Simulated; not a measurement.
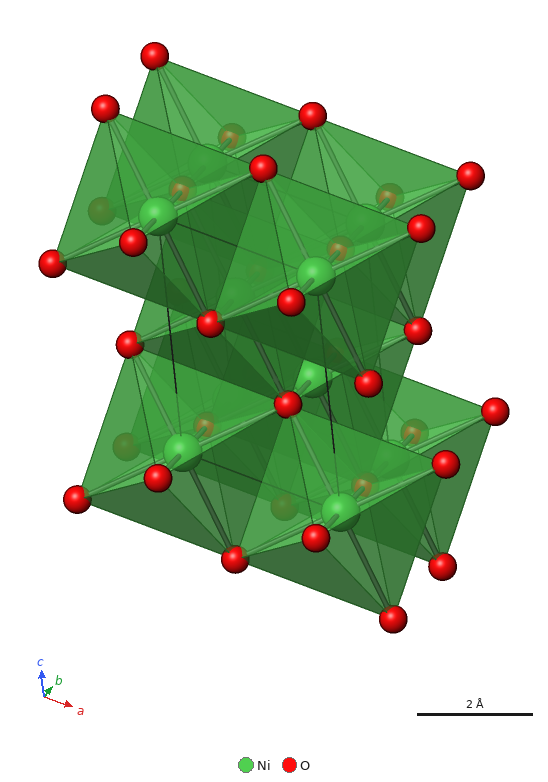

Figure 1. The input geometry (polyhedral view of the cell of the calculation, seen slightly off an axis; polyhedra are completed across the faces of the cell).

Geometry relaxation of NiO (part 1 of 2)

- system: NiO (6 atoms in the cell)
- method: DFT PBE, scalar-relativistic, plane waves, PAW, spin-polarised

The structure derives from a Materials Project entry. It belongs to a series of runs on one base structure; here: 0 of 3 Ni sites taken by Cu, cell and atoms relaxed. Figures and captions count atoms from 1; the log counts them from 0 in places.

## The input
```yaml
crystal:
  lattice:
    - [0.0, 2.1081636217, -2.1081636217]
    - [4.2163272433, 0.0, 0.0]
    - [-2.1081636217, -4.2163272433, -2.1081636217]
  atoms:
    - { symbol: Ni, position: [1.0, 0.0, 1.0], spin: 1.6 }
    - { symbol: Ni, position: [0.3333333333, 0.3333333333, 0.6666666667], spin: 1.6 }
    - { symbol: Ni, position: [0.6666666667, 0.6666666667, 0.3333333333], spin: 1.6 }
    - { symbol: O, position: [0.0, 0.5, 0.0], spin: 0.32 }
    - { symbol: O, position: [0.3333333333, 0.8333333333, 0.6666666667], spin: 0.32 }
    - { symbol: O, position: [0.6666666667, 0.1666666667, 0.3333333333], spin: 0.32 }
basis:
  ecutwfc: 420
kpoints:
  mp_grid: { grid: [12, 12, 12] }
hamiltonian:
  xc: pbe
scf:
  occupations: { method: gaussian, width: 0.1 }
output:
  forces: true
  stress: true
  eigenvalues: true
  populations: true
magnetization:
  spin_polarized: true
relax:
  adjacent_minimum: "off"
  f_tol: 0.015
  max_steps: 60
  cell: { stress_tol: 0.15 }
```

Run as:
```bash
dft run input.yaml --threads 1 --pin off --max-ram 2560MiB --backend cpu --events-out ev --progress --plain --runs-dir out
```

## The program's output
```
Engine: dft, x86_64-unknown-linux-gnu
Pseudopotentials: kind: paw
Pseudopotential: Ni, paw, valence charge 18, recommended cutoff 420 eV (normal), Ni.paw
Pseudopotential: O, paw, valence charge 6, recommended cutoff 420 eV (normal), O.paw
Functional definition: PBE
  parameter kappa = 0.804
  parameter beta = 0.06672455060314922
  exchange = pbe_x(kappa = kappa, mu = beta*pi^2/3)
  correlation = pbe_c(beta = beta)
Crystal: 6 atoms, lattice volume = 56.217 Å³
Basis set: ecut = 420 eV, 1089 PW (Γ), exchange–correlation on 40×60×72 points (8 copies of the dense FFT grid, shifted against one another)
Bands: 47, of which v1, the nominal top of the filled ones, is band 36 counted from 1 (35 counted from 0)
Symmetry: 24 space group operations
Space group: Fm-3m (ITA 225), of the structure as read, at distance tolerance 3.8e-5 Å
Magnetic group: BNS 225.116 (UNI 1618), of the structure as read, at distance tolerance 3.8e-5 Å
k-points: 280 of 1728
Non-local potential: Ni, projectors of the file, l = 0: 3, l = 1: 2, l = 2: 3, l = 3: 1
Non-local potential: O, projectors of the file, l = 0: 2, l = 1: 2, l = 2: 1
PAW form: soft (Blöchl's): semilocal exchange-correlation on the pseudo side does not see the compensation charge
PAW one-centre angular grid: Ni, 590 points (default); XC on 64 Gauss nodes
PAW one-centre angular grid: O, 110 points (default); XC on 64 Gauss nodes
Initial density: superposition of atomic densities (chi_scale 0.1, normalization cell, long waves kept (reshape's long-wave potential 0.00 eV rms))
Starting moments: Σ|m| = 5.76 μB on 6 of 6 sites
Initial wavefunctions: pseudopotential atomic-orbital guess
Functional: x = pbe(κ = 0.804, μ = 0.2195149727645171), c = pbe(β = 0.06672455060314922)
SCF iter   1: F=—  HF=-19213.297962 eV  |F-HF|=—  |Δ(HF+E_count)|=         —  Δρ=1.77e-1 (↑9.40e-2 ↓1.77e-1)  dr2=2.82e1  dr2_m=1.33e0  M=3.927 μB ∫|m|=3.929 μB  β_m=0.30  ethr=3.10e-3  ⟨swp⟩=5.0  Hψ=83897  notcnv=0  defer=168
Mixer restart at iter 1: flushing history
preconditioner: auto → Kerker (q_TF=auto, 2.843 Å⁻¹)  [metal: Δε(μ)=0.001 eV  Ē_g=11.903 eV  σ=0.100 eV  W_gap=0.01  n_scr=20 (ndim 8)  ℏωp=34.3 eV  f_vac=0.000  D(μ)=5.44/eV (n_scr^D=66)]
spin=Collinear: Kerker preconditioning applied to the charge; magnetization (m = ρ↑ − ρ↓) channel mixes plain (no charge-response kernel on spin).
SCF iter   2: F=—  HF=-19212.930611 eV  |F-HF|=—  |Δ(HF+E_count)|=   3.67e-1  Δρ=8.06e-2 (↑3.34e-2 ↓8.06e-2)  dr2=5.03e0  dr2_m=5.17e-1  M=4.086 μB ∫|m|=4.091 μB  β_m=0.39  ethr=3.10e-3  ⟨swp⟩=3.0  Hψ=59669  notcnv=0  defer=2526
SCF iter   3: F=—  HF=-19215.065850 eV  |F-HF|=—  |Δ(HF+E_count)|=    2.14e0  Δρ=3.65e-2 (↑1.50e-2 ↓3.65e-2)  dr2=7.77e-1  dr2_m=1.25e-1  M=4.102 μB ∫|m|=4.112 μB  β_m=0.54  ethr=3.10e-3  ⟨swp⟩=2.2  Hψ=37265  notcnv=0  defer=2396
SCF iter   4: F=—  HF=-19216.645002 eV  |F-HF|=—  |Δ(HF+E_count)|=    1.58e0  Δρ=1.90e-2 (↑1.18e-2 ↓1.90e-2)  dr2=2.62e-1  dr2_m=2.32e-2  M=4.262 μB ∫|m|=4.274 μB  β_m=0.77  ethr=1.08e-3  ⟨swp⟩=2.1  Hψ=40486  notcnv=0  defer=2309
SCF iter   5: F=—  HF=-19216.970807 eV  |F-HF|=—  |Δ(HF+E_count)|=         —  Δρ=2.94e-2 (↑1.93e-2 ↓2.94e-2)  dr2=1.39e-1  dr2_m=2.76e-1  M=4.960 μB ∫|m|=4.976 μB  β_m=0.77  ethr=3.63e-4  ⟨swp⟩=2.0  Hψ=43167  notcnv=0  defer=2309
Mixer restart at iter 5: flushing history
SCF iter   6: F=—  HF=-19217.049455 eV  |F-HF|=—  |Δ(HF+E_count)|=   7.86e-2  Δρ=1.64e-2 (↑1.64e-2 ↓1.36e-2)  dr2=2.32e-2  dr2_m=1.09e-1  M=5.207 μB ∫|m|=5.226 μB  β_m=0.88  ethr=1.93e-4  ⟨swp⟩=2.1  Hψ=47310  notcnv=0  defer=2377
SCF iter   7: F=—  HF=-19217.147477 eV  |F-HF|=—  |Δ(HF+E_count)|=   9.80e-2  Δρ=2.00e-2 (↑8.84e-3 ↓2.00e-2)  dr2=2.47e-1  dr2_m=2.01e-2  M=5.465 μB ∫|m|=5.492 μB  β_m=0.69  ethr=3.23e-5  ⟨swp⟩=2.5  Hψ=51900  notcnv=0  defer=2377
SCF iter   8: F=—  HF=-19217.034413 eV  |F-HF|=—  |Δ(HF+E_count)|=   1.13e-1  Δρ=3.69e-3 (↑2.76e-3 ↓3.69e-3)  dr2=1.62e-3  dr2_m=4.54e-3  M=5.500 μB ∫|m|=5.529 μB  β_m=0.75  ethr=3.23e-5  ⟨swp⟩=2.2  Hψ=52529  notcnv=0  defer=2504
SCF iter   9: F=—  HF=-19217.039344 eV  |F-HF|=—  |Δ(HF+E_count)|=   4.93e-3  Δρ=8.23e-4 (↑4.26e-4 ↓8.23e-4)  dr2=3.21e-4  dr2_m=3.73e-5  M=5.428 μB ∫|m|=5.455 μB  β_m=0.88  ethr=2.25e-6  ⟨swp⟩=2.0  Hψ=42102  notcnv=0  defer=2504
SCF iter  10: F=—  HF=-19217.039756 eV  |F-HF|=—  |Δ(HF+E_count)|=   4.12e-4  Δρ=5.14e-4 (↑9.98e-5 ↓5.14e-4)  dr2=1.33e-4  dr2_m=2.73e-5  M=5.414 μB ∫|m|=5.442 μB  β_m=0.90  ethr=4.46e-7  ⟨swp⟩=2.0  Hψ=38569  notcnv=0  defer=2504
SCF iter  11: F=—  HF=-19217.039729 eV  |F-HF|=—  |Δ(HF+E_count)|=   2.66e-5  Δρ=3.55e-5 (↑3.55e-5 ↓2.55e-5)  dr2=8.20e-7  dr2_m=1.81e-7  M=5.415 μB ∫|m|=5.443 μB  β_m=0.95  ethr=1.85e-7  ⟨swp⟩=2.0  Hψ=33495  notcnv=0  defer=2504
SCF iter  12: F=—  HF=-19217.039730 eV  |F-HF|=—  |Δ(HF+E_count)|=   1.34e-6  Δρ=1.27e-5 (↑5.53e-6 ↓1.27e-5)  dr2=1.29e-7  dr2_m=1.43e-8  M=5.415 μB ∫|m|=5.442 μB  β_m=0.97  ethr=1.14e-9  ⟨swp⟩=2.0  Hψ=39305  notcnv=0  defer=2504
SCF iter  13: F=-19217.039730 eV  HF=-19217.039730 eV  |F-HF|=1.56e-8  |Δ(HF+E_count)|=   5.24e-8  Δρ=8.49e-6 (↑3.26e-6 ↓8.49e-6)  dr2=2.80e-8  dr2_m=1.38e-8  M=5.415 μB ∫|m|=5.442 μB  ethr=1.39e-10  ⟨swp⟩=8.2  Hψ=116995  notcnv=0
SCF 1 converged in 13 iterations: F = -19217.039730 eV  dr2 = 2.80e-8
  greatest PAW one-centre occupation: 1.002 electrons in one spin orbital (limit 2), on the Ni atom at site 2 (counted from 0), in its partial waves of l = 1
relax step   1: F+E_penalty+E_count = -19217.03973044 eV  Δ(F+E_penalty+E_count) = +0.000e0 eV  max|allowed force component| = 1.950e-25 eV/Å  Δτ_max = 0.0000 Å  P = +0.003 GPa  Ω = 56.217 Å³  (13 SCF iters, dr2 threshold 1.00e-7 eV, accepted)
Initial density: handed on by an earlier stage of this run
Starting moments: Σ|m| = 5.76 μB on 6 of 6 sites; this step starts from the density that it was given
Initial wavefunctions: pseudopotential atomic-orbital guess (no wavefunctions were taken with the density)
iter 1 solved again at ethr=1.68e-8 eV; its pass at ethr=3.10e-3 eV (dr2=1.21e-5 eV) is discarded
SCF iter   1: F=—  HF=-19217.039730 eV  |F-HF|=—  |Δ(HF+E_count)|=         —  Δρ=4.79e-6 (↑2.23e-6 ↓4.79e-6)  dr2=7.85e-9  dr2_m=4.97e-9  M=5.415 μB ∫|m|=5.443 μB  β_m=0.65  ethr=1.68e-8  ⟨swp⟩=3.8  Hψ=166251  notcnv=0
preconditioner: auto → none  [metal: Δε(μ)=0.002 eV  Ē_g=12.180 eV  σ=0.100 eV  W_gap=0.01  n_scr=6 (ndim 8)  ℏωp=34.3 eV  f_vac=0.000  D(μ)=3.34/eV (n_scr^D=34)]
SCF iter   2: F=—  HF=-19217.039730 eV  |F-HF|=—  |Δ(HF+E_count)|=   7.10e-8  Δρ=3.49e-6 (↑3.49e-6 ↓1.45e-6)  dr2=3.81e-9  dr2_m=1.96e-9  M=5.415 μB ∫|m|=5.442 μB  β_m=0.51  ethr=1.09e-11  ⟨swp⟩=2.6  Hψ=48565  notcnv=0
SCF iter   3: F=—  HF=-19217.039730 eV  |F-HF|=—  |Δ(HF+E_count)|=  9.79e-10  Δρ=3.21e-6 (↑1.07e-6 ↓3.21e-6)  dr2=3.22e-9  dr2_m=1.85e-9  M=5.415 μB ∫|m|=5.442 μB  β_m=0.52  ethr=5.29e-12  ⟨swp⟩=2.0  Hψ=46674  notcnv=0
SCF iter   4: F=—  HF=-19217.039730 eV  |F-HF|=—  |Δ(HF+E_count)|=  3.31e-10  Δρ=5.73e-7 (↑4.96e-7 ↓5.73e-7)  dr2=7.81e-11  dr2_m=1.22e-10  M=5.415 μB ∫|m|=5.442 μB  β_m=0.69  ethr=4.47e-12  ⟨swp⟩=2.0  Hψ=37806  notcnv=0
SCF iter   5: F=-19217.039730 eV  HF=-19217.039730 eV  |F-HF|=3.64e-12  |Δ(HF+E_count)|=  2.11e-10  Δρ=4.23e-7 (↑2.25e-7 ↓4.23e-7)  dr2=2.31e-11  dr2_m=4.89e-11  M=5.415 μB ∫|m|=5.442 μB  ethr=1.00e-12  ⟨swp⟩=2.1  Hψ=78875  notcnv=0
SCF 2 converged in 5 iterations: F = -19217.039730 eV  dr2 = 2.31e-11
relax step   2: F+E_penalty+E_count = -19217.03973045 eV  Δ(F+E_penalty+E_count) = -1.629e-8 eV  max|allowed force component| = 2.757e-25 eV/Å  Δτ_max = 0.0000 Å  P = +0.002 GPa  Ω = 56.217 Å³  stress off target by 6.60e-2 GPa  SCF on the basis re-selected at this cell (its energy is not comparable with the rows above)  (5 SCF iters)
```

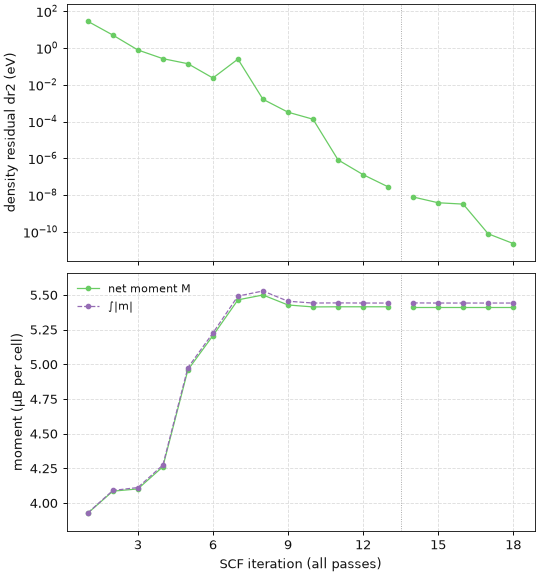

Figure 2. Convergence of the self-consistent field: density residual dr2 and magnetic moment against the SCF iteration. The dotted lines part the SCF passes of the relaxation: geometry steps, rejected trials and re-solves on a re-selected basis. The passes take 13 and 5 iterations. The net moment goes from 3.9 to 5.4 μB per cell.

The PBE cell relaxation behind this (6 atoms in its input) took 2.8 min of wall time on one thread of Intel Xeon Platinum 8488C (Sapphire Rapids), with a peak memory of 1.2 GiB. The host was shared, so the time is rough. The program was a development build.
